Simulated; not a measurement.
# CaC₂: the best doping with holes

CaC₂ (space group Immm, No. 71), a = 3.733 Å, b = 4.844 Å and c = 5.261 Å, at 300 K. The bands were computed in the unnamed code with r²SCAN on 12 × 12 × 12 k-points. The Boltzmann equation is solved for rigid bands with a constant relaxation time τ. The cell was relaxed with PBEsol.

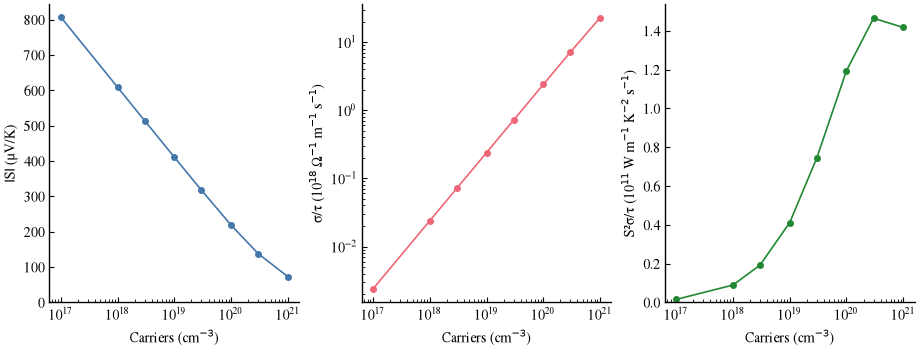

|S| falls with doping while the conductivity rises, so their combination S²σ has a best doping. Of the dopings shown, 3 × 10²⁰ cm⁻³ gives the largest S²σ/τ, 1.47 × 10¹¹ W m⁻¹ K⁻² s⁻¹, with |S| = 138 µV/K. To turn this into a power factor one needs τ, which these bands don't give: with τ = 10 fs it would be 15 µW cm⁻¹ K⁻². Dopants may not dissolve in such amounts. The run says nothing on whether this crystal structure is the stable one.

Wall times in the study that this comes from, which may hold more runs than are used here (unnamed code, r2SCAN, CaC2, 3 atoms, k-mesh 10×10×10, cutoff 500 eV), all on 2 threads of Arm Neoverse V1, shared host:

| run | dense mesh | runs | wall time |
| --- | --- | --- | --- |
| SCF | – | 1 | 10 s |
| SCF, dense-mesh levels and bands, from a saved state | 12×12×12 | 1 | 18 s |
| SCF and states at listed k-points, from a saved state | – | 3 | 9.6 to 15 s each |
